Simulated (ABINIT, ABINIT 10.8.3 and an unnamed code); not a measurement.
# Do two plane-wave codes agree on CaC2 (I4/mmm)?

Wanted: a cross-check of GW on CaC2 (I4/mmm) between programs and kinds of potentials.

Program: ABINIT 10.8.3 and the unnamed code. Level of theory: PBEsol and many-body steps on it, plane waves. Results are calculated unless marked as measured.

## Step 1: Starting point

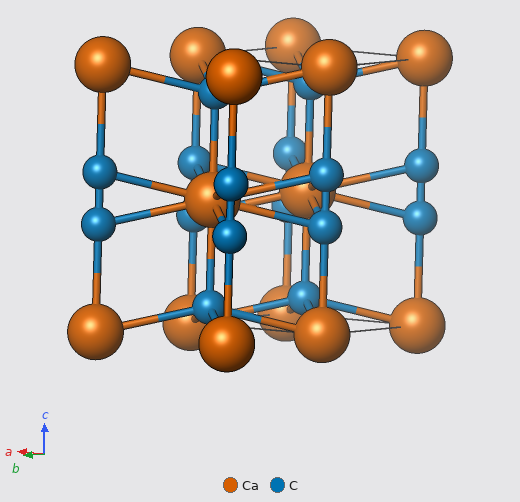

The cell as given, from a free direction (calcium orange, carbon blue). 1×2×1 cells are drawn. This picture shows the conventional cell, with its axes. Some periodic images of atoms are drawn too.

The cell and positions are those that the Materials Project relaxed with its own functionals (PBE, PBE+U or r2SCAN), kept fixed.

## Step 2: Empty states on the mesh, 4×4×4 mesh, 125 bands

This step: ABINIT 10.8.3; DFT, PBEsol, plane waves, norm-conserving pseudopotentials.

The sums over transitions need many empty states on a uniform mesh; this step solves for them.

File run.abi:

```
acell 3*1.0 Angstrom
rprim 
  -1.934298599400 1.934298599400 3.202111242500
  1.934298599400 -1.934298599400 3.202111242500
  1.934298599400 1.934298599400 -3.202111242500
ntypat 2
znucl 20 6
natom 3
typat 1 2 2
xred 
  0.000000000000 0.000000000000 0.000000000000
  0.597892720000 0.597892720000 0.000000000000
  0.402107280000 0.402107280000 0.000000000000
pp_dirpath "pseudos"
pseudos "Ca.upf, C.upf"
ecut 37
ngkpt 4 4 4
nshiftk 1
shiftk 0 0 0
kptopt 1
chksymbreak 0
irdden 1
istwfk *1
nband 125
prtvol 0
optdriver 6
gwr_task "HDIAGO"
paral_kgb 0
occopt 1
indata_prefix "in"
outdata_prefix "out"
tmpdata_prefix "tmp"
```

Launch:

```console
$ OMP_NUM_THREADS=1 mpirun -n 4 abinit run.abi > log
```

The program printed:

```text
.Version 10.8.3 of ABINIT. v10.8.2 released Aug 2026.

 Symmetries : space group I4/m m m (#139); Bravais tI (body-center tetrag.)
[... echo of the input left out ...]
== DATASET  1 ==================================================================
-   mpi_nproc: 4, omp_nthreads: 1 (-1 if OMP is not activated)

--- !DatasetInfo
iteration_state: {dtset: 1, }
dimensions: {natom: 3, nkpt: 13, mband: 125, nsppol: 1, nspinor: 1, nspden: 1, mpw: 3508, }
cutoff_energies: {ecut:  37.0, pawecutdg:  -1.0, }
[...]
Indirect band gap semiconductor
 Fundamental gap:     1.205 (eV)
   VBM:     3.148 (eV) at k: [ 5.0000E-01,  5.0000E-01,  5.0000E-01]
   CBM:     4.353 (eV) at k: [ 5.0000E-01,  5.0000E-01,  0.0000E+00]
 Direct gap:         2.264 (eV) at k: [ 5.0000E-01,  5.0000E-01,  0.0000E+00]

== END DATASET(S) ==============================================================
================================================================================

 -outvars: echo values of variables after computation  --------
           etotal      0.0000000000E+00
            nband         125
             nkpt          13
          spgroup         139
 [... the other variables as echoed above ...]

 Calculation completed.
```

Wall time 1.7 min (4 MPI ranks of Arm Neoverse V2, shared host); peak memory 2.9 GiB.

Numbers from this step:

```yaml
gap: 1.205 eV
k_of_the_valence_top: 0.5, 0.5, 0.5
k_of_the_conduction_bottom: 0.5, 0.5, 0
least_direct_gap: 2.264 eV
k_points_computed: 13
lowest_point_of_the_top_converged_band_above_the_valence_top: 89.0746 eV
```

On this mesh the gap is 1.205 eV.

The density comes from a self-consistent run that is not shown.

## Step 3: Screening, 4×4×4 mesh, 53 bands, screening to 114.3 eV

The RPA dielectric matrix is built and inverted for each q.

This step: RPA screening on PBEsol, plane waves, norm-conserving pseudopotentials.

Edit run.abi of step 2 so:

```diff
@@ -21,10 +21,11 @@
 chksymbreak 0
-irdden 1
 istwfk *1
-nband 125
-prtvol 0
-optdriver 6
-gwr_task "HDIAGO"
-paral_kgb 0
 occopt 1
+irdwfk 1
+optdriver 3
+nband 53
+ecuteps 4.2
+inclvkb 2
+awtr 1
+symchi 1
 indata_prefix "in"
```

The program printed:

```text
.Version 10.8.3 of ABINIT. v10.8.2 released Aug 2026.

 Symmetries : space group I4/m m m (#139); Bravais tI (body-center tetrag.)
[... echo of the input left out ...]
== DATASET  1 ==================================================================
-   mpi_nproc: 4, omp_nthreads: 1 (-1 if OMP is not activated)

--- !DatasetInfo
iteration_state: {dtset: 1, }
dimensions: {natom: 3, nkpt: 13, mband: 53, nsppol: 1, nspinor: 1, nspden: 1, mpw: 3508, }
cutoff_energies: {ecut:  37.0, pawecutdg:  -1.0, }
electrons: {nelect:   1.80000000E+01, charge:   0.00000000E+00, occopt:   1.00000000E+00, tsmear:   1.00000000E-02, }

 SCREENING: Calculation of the susceptibility and dielectric matrices

 Based on a program developped by R.W. Godby, V. Olevano, G. Onida, and L. Reining.
 Incorporated in ABINIT by V. Olevano, G.-M. Rignanese, and M. Torrent.
.Using double precision arithmetic ; gwpc =  8

[... cell and pseudopotentials left out ...]
--------------------------------------------------------------------------------

 ==== K-mesh for the wavefunctions ====
 Number of points in the irreducible wedge :    13
[... list of points left out ...]
 Together with 16 symmetry operations and time-reversal symmetry
 yields    64 points in the full Brillouin Zone.

 ==== Q-mesh for the screening function ====
 Number of points in the irreducible wedge :    13
[... list of points left out ...]
 Together with 16 symmetry operations and time-reversal symmetry
 yields    64 points in the full Brillouin Zone.

 setmesh: FFT mesh size selected  =    45x   45x   45
          total number of points  =        91125

 vcoul_init : cutoff-mode = AUXILIARY_FUNCTION
 q-points for optical limit:   1
     1)      0.000010    0.000020    0.000030

- screening: taking advantage of time-reversal symmetry
- Maximum band index for partially occupied states nbvw = 9
- Remaining bands to be divided among processors   nbcw = 44
- Number of bands treated by each node ~11

 Number of electrons calculated from density =   18.0000; Expected =   18.0000
 average of density, n =  0.055659
 r_s =    1.6248
 omega_plasma =   22.7574 [eV]

 calculating chi0 at frequencies [eV] :
  1    0.000000E+00    0.000000E+00
  2    0.000000E+00    2.275736E+01

--------------------------------------------------------------------------------
  q-point number  1        q = ( 0.000000, 0.000000, 0.000000) [r.l.u.]
--------------------------------------------------------------------------------
[... chi0 elements left out ...]
 For q-point:  0.000010 0.000020 0.000030
  dielectric constant =   3.5713
  dielectric constant without local fields =   4.1623

  Average fulfillment of the sum rule on Im[epsilon] for q-point    1 :     56.79  [%]
[... wings left out ...]
  q-point number  2        q = ( 0.250000, 0.000000, 0.000000) [r.l.u.]
--------------------------------------------------------------------------------
[... chi0 elements left out ...]
  Average fulfillment of the sum rule on Im[epsilon] for q-point    2 :     71.24  [%]

 [... 11 further q-points ...]
```

The job ended after 56 s (4 MPI ranks; peak memory 1.9 GiB).

This step gave:

```
ε∞ with local fields, on this mesh, along the program's q direction : 3.571
the same without local fields                                       : 4.162
plasma frequency                                                    : 22.76 eV
plane waves in the screening matrix                                 : 129
```

Local fields lower ε∞ by 14 %. On a Γ-centred mesh this coarse the value itself is usually too large, while a short band sum pulls it down.

## Step 4: ABINIT, norm-conserving, Godby-Needs plasmon pole

The self-energy is evaluated for the states that the input lists, and the levels follow from it, in one-shot runs by the linearised quasiparticle equation.

This step: G0W0 on PBEsol, plane waves, norm-conserving pseudopotentials.

Edit run.abi of step 3 so:

```diff
@@ -24,8 +24,19 @@
 irdwfk 1
-optdriver 3
+optdriver 4
 nband 53
+gwcalctyp 0
+ecutsigx 37
+symsigma 1
+nkptgw 3
+kptgw 
+  0.5000000000 0.5000000000 0.5000000000
+  0.5000000000 0.5000000000 0.0000000000
+  0.0000000000 0.0000000000 0.0000000000
+bdgw 
+  7 11
+  8 11
+  8 11
 ecuteps 4.2
-inclvkb 2
-awtr 1
-symchi 1
+irdscr 1
+ppmodel 1
 indata_prefix "in"
```

The program printed:

```text
.Version 10.8.3 of ABINIT. v10.8.2 released Aug 2026.

 Symmetries : space group I4/m m m (#139); Bravais tI (body-center tetrag.)
[... echo of the input left out ...]
== DATASET  1 ==================================================================
-   mpi_nproc: 4, omp_nthreads: 1 (-1 if OMP is not activated)

--- !DatasetInfo
iteration_state: {dtset: 1, }
dimensions: {natom: 3, nkpt: 13, mband: 53, nsppol: 1, nspinor: 1, nspden: 1, mpw: 3508, }
cutoff_energies: {ecut:  37.0, pawecutdg:  -1.0, }
electrons: {nelect:   1.80000000E+01, charge:   0.00000000E+00, occopt:   1.00000000E+00, tsmear:   1.00000000E-02, }

 SIGMA: Calculation of the GW corrections

 Based on a program developped by R.W. Godby, V. Olevano, G. Onida, and L. Reining.
 Incorporated in ABINIT by V. Olevano, G.-M. Rignanese, and M. Torrent.
.Using double precision arithmetic ; gwpc =  8

[... cell and pseudopotentials left out ...]
--------------------------------------------------------------------------------

 ==== K-mesh for the wavefunctions ====
 Number of points in the irreducible wedge :    13
[... list of points left out ...]
 Together with 16 symmetry operations and time-reversal symmetry
 yields    64 points in the full Brillouin Zone.

 ==== Q-mesh for screening function ====
 Number of points in the irreducible wedge :    13
[... list of points left out ...]
 Together with 16 symmetry operations and time-reversal symmetry
 yields    64 points in the full Brillouin Zone.

 vcoul_init : cutoff-mode = AUXILIARY_FUNCTION
 q-points for optical limit:   1
     1)      0.000010    0.000020    0.000030
 setmesh: FFT mesh size selected  =    72x   72x   72
          total number of points  =       373248

 Number of electrons calculated from density =   18.0000; Expected =   18.0000
 average of density, n =  0.055659
 r_s =    1.6248
 omega_plasma =   22.7574 [eV]

 === KS Band Gaps ===
  >>>> For spin  1
   Minimum direct gap =   2.2640 [eV], located at k-point      :   0.5000  0.5000  0.0000
   Fundamental gap    =   1.2054 [eV], Top of valence bands at :   0.5000  0.5000  0.5000
                                       Bottom of conduction at :   0.5000  0.5000  0.0000
 SIGMA fundamental parameters:
 PLASMON POLE MODEL  1
 number of plane-waves for SigmaX                 3441
 number of plane-waves for SigmaC and W            129
 number of plane-waves for wavefunctions          3441
 number of bands                                    53
 number of independent spin polarizations            1
 number of spinorial components                      1
 number of k-points in IBZ                          13
 number of q-points in IBZ                          13
 number of symmetry operations                      16
 number of k-points in BZ                           64
 number of q-points in BZ                           64
 number of frequencies for dSigma/dE                 9
 frequency step for dSigma/dE [eV]                0.25
 number of omega for Sigma on real axis              0
 max omega for Sigma on real axis  [eV]           0.00
 zcut for avoiding poles [eV]                     0.10

 EPSILON^-1 parameters (SCR file):
 dimension of the eps^-1 matrix on file            129
 dimension of the eps^-1 matrix used               129
 number of plane-waves for wavefunctions          3441
 number of bands                                    53
 number of q-points in IBZ                          13
 number of frequencies                               2
 number of real frequencies                          1
 number of imag frequencies                          1

 matrix elements of self-energy operator (all in [eV])

 Perturbative Calculation

--- !SelfEnergy_ee
iteration_state: {dtset: 1, }
kpoint     : [   0.500,    0.500,    0.500, ]
spin       : 1
KS_gap     :    3.172
QP_gap     :    5.210
Delta_QP_KS:    2.038
data: !SigmaeeData |
     Band     E0 <VxcDFT>   SigX SigC(E0)      Z dSigC/dE  Sig(E)    E-E0       E
        7   1.522 -13.535 -16.713   2.241   0.783  -0.277 -14.269  -0.734   0.788
        8   1.522 -13.535 -16.713   2.241   0.783  -0.277 -14.269  -0.734   0.788
        9   3.148 -14.879 -18.776   3.269   0.778  -0.285 -15.368  -0.489   2.659
       10   6.320 -10.688  -5.178  -3.657   0.836  -0.197  -9.139   1.549   7.869
       11   8.997 -10.332  -5.202  -3.813   0.832  -0.202  -9.236   1.096  10.093

--- !SelfEnergy_ee
iteration_state: {dtset: 1, }
kpoint     : [   0.500,    0.500,    0.000, ]
spin       : 1
KS_gap     :    2.264
QP_gap     :    4.220
Delta_QP_KS:    1.956
data: !SigmaeeData |
     Band     E0 <VxcDFT>   SigX SigC(E0)      Z dSigC/dE  Sig(E)    E-E0       E
        8   1.539 -13.469 -16.581   2.139   0.785  -0.273 -14.233  -0.764   0.774
[...]
--- !SelfEnergy_ee
iteration_state: {dtset: 1, }
kpoint     : [   0.000,    0.000,    0.000, ]
spin       : 1
KS_gap     :    4.165
QP_gap     :    6.502
Delta_QP_KS:    2.337
data: !SigmaeeData |
     Band     E0 <VxcDFT>   SigX SigC(E0)      Z dSigC/dE  Sig(E)    E-E0       E
[...]
9   2.152 -13.954 -16.779   2.008   0.786  -0.273 -14.596  -0.642   1.510
       10   6.317 -12.062  -6.650  -3.333   0.815  -0.227 -10.368   1.695   8.012
       11   6.317 -12.062  -6.650  -3.333   0.815  -0.227 -10.368   1.695   8.012

== END DATASET(S) ==============================================================
================================================================================

 -outvars: echo values of variables after computation  --------
           etotal      0.0000000000E+00
            nband          53
             nkpt          13
          spgroup         139
 [... the other variables as echoed above ...]

 Calculation completed.
```

Wall time 13 s (4 MPI ranks); peak memory 1.8 GiB.

This step gave:

```
G0W0 gap on the points computed              : 2.977 eV
starting gap on the mesh                     : 1.205 eV
k of the valence top                         : 0.5, 0.5, 0.5
k of the conduction bottom                   : 0.5, 0.5, 0
Z at the valence top                         : 0.778
Z at the conduction bottom                   : 0.823
least direct G0W0 gap on the computed points : 4.220 eV
```

The gap on the mesh goes from 1.21 eV to 2.98 eV, a correction of +1.77 eV.

## Step 5: Screening, 4×4×4 mesh, 53 bands, screening to 114.3 eV

This step: RPA screening on PBEsol, plane waves, norm-conserving pseudopotentials.

Edit run.abi of step 4 so:

```diff
@@ -24,19 +24,14 @@
 irdwfk 1
-optdriver 4
+optdriver 3
 nband 53
-gwcalctyp 0
-ecutsigx 37
-symsigma 1
-nkptgw 3
-kptgw 
-  0.5000000000 0.5000000000 0.5000000000
-  0.5000000000 0.5000000000 0.0000000000
-  0.0000000000 0.0000000000 0.0000000000
-bdgw 
-  7 11
-  8 11
-  8 11
 ecuteps 4.2
-irdscr 1
-ppmodel 1
+inclvkb 2
+awtr 1
+symchi 1
+gwcalctyp 2
+nfreqre 16
+freqremax 40 eV
+nfreqim 8
+spmeth 1
+nomegasf 120
 indata_prefix "in"
```

The program printed:

```text
.Version 10.8.3 of ABINIT. v10.8.2 released Aug 2026.

 Symmetries : space group I4/m m m (#139); Bravais tI (body-center tetrag.)
[... echo of the input left out ...]
== DATASET  1 ==================================================================
-   mpi_nproc: 4, omp_nthreads: 1 (-1 if OMP is not activated)

--- !DatasetInfo
iteration_state: {dtset: 1, }
dimensions: {natom: 3, nkpt: 13, mband: 53, nsppol: 1, nspinor: 1, nspden: 1, mpw: 3508, }
cutoff_energies: {ecut:  37.0, pawecutdg:  -1.0, }
electrons: {nelect:   1.80000000E+01, charge:   0.00000000E+00, occopt:   1.00000000E+00, tsmear:   1.00000000E-02, }

 SCREENING: Calculation of the susceptibility and dielectric matrices

 Based on a program developped by R.W. Godby, V. Olevano, G. Onida, and L. Reining.
 Incorporated in ABINIT by V. Olevano, G.-M. Rignanese, and M. Torrent.
.Using double precision arithmetic ; gwpc =  8

[... cell and pseudopotentials left out ...]
--------------------------------------------------------------------------------

 ==== K-mesh for the wavefunctions ====
 Number of points in the irreducible wedge :    13
[... list of points left out ...]
 Together with 16 symmetry operations and time-reversal symmetry
 yields    64 points in the full Brillouin Zone.

 ==== Q-mesh for the screening function ====
 Number of points in the irreducible wedge :    13
[... list of points left out ...]
 Together with 16 symmetry operations and time-reversal symmetry
 yields    64 points in the full Brillouin Zone.

 setmesh: FFT mesh size selected  =    45x   45x   45
          total number of points  =        91125

 vcoul_init : cutoff-mode = AUXILIARY_FUNCTION
 q-points for optical limit:   1
     1)      0.000010    0.000020    0.000030

- screening: taking advantage of time-reversal symmetry
- Maximum band index for partially occupied states nbvw = 9
- Remaining bands to be divided among processors   nbcw = 44
- Number of bands treated by each node ~11

 Number of electrons calculated from density =   18.0000; Expected =   18.0000
 average of density, n =  0.055659
 r_s =    1.6248
 omega_plasma =   22.7574 [eV]

 calculating chi0 at frequencies [eV] :
  1    0.000000E+00    0.000000E+00
  2    2.666667E+00    0.000000E+00
  3    5.333333E+00    0.000000E+00
[...]
23    0.000000E+00    5.795903E+01
 24    0.000000E+00    8.160694E+01

--------------------------------------------------------------------------------
  q-point number  1        q = ( 0.000000, 0.000000, 0.000000) [r.l.u.]
--------------------------------------------------------------------------------
[... chi0 elements left out ...]
  [... further frequencies ...]

 No. of calculated frequencies >  15, stop printing
 For q-point:  0.000010 0.000020 0.000030
  dielectric constant =   3.5821
  dielectric constant without local fields =   4.1769

  Average fulfillment of the sum rule on Im[epsilon] for q-point    1 :     56.80  [%]
[... wings left out ...]
  q-point number  2        q = ( 0.250000, 0.000000, 0.000000) [r.l.u.]
--------------------------------------------------------------------------------
[... chi0 elements left out ...]
  [... further frequencies ...]

 No. of calculated frequencies >  15, stop printing
  Average fulfillment of the sum rule on Im[epsilon] for q-point    2 :     71.24  [%]

 [... 11 further q-points ...]
```

It took 64 s on 4 MPI ranks; peak memory 2 GiB; 4.3 min of CPU time.

This step gave:

* ε∞ with local fields, on this mesh, along the program's q direction: 3.582
* the same without local fields: 4.177
* plasma frequency: 22.76 eV
* plane waves in the screening matrix: 129

(Part 1 of 2 ends here.)

[Paths, hosts, dates, memory and timing lines, banners, echoed tables and standing remarks are left out of the program output.]

[Logs are printed without paths, hosts, clocks, repeated set-up lines and the standing remarks that a program may print on its own settings, such as how far it seeks lower states.]

[Runs of the session that timed out or met a known fault of the program may be left out.]

[Hosts, paths, dates, database ids (printed as entryN), source tags and the programs' standing remarks are cut or masked in the printed files.]

[G0W0 gaps are taken among the corrected bands and points alone; a level outside them can change the order at an edge.]

[Where the unnamed code stands beside ABINIT at settings called matched, ABINIT's density can come from a denser mesh and the files from another edition; pairs whose starting gaps differed by over 0.03 eV were left out, so agreement reads better than it is.]
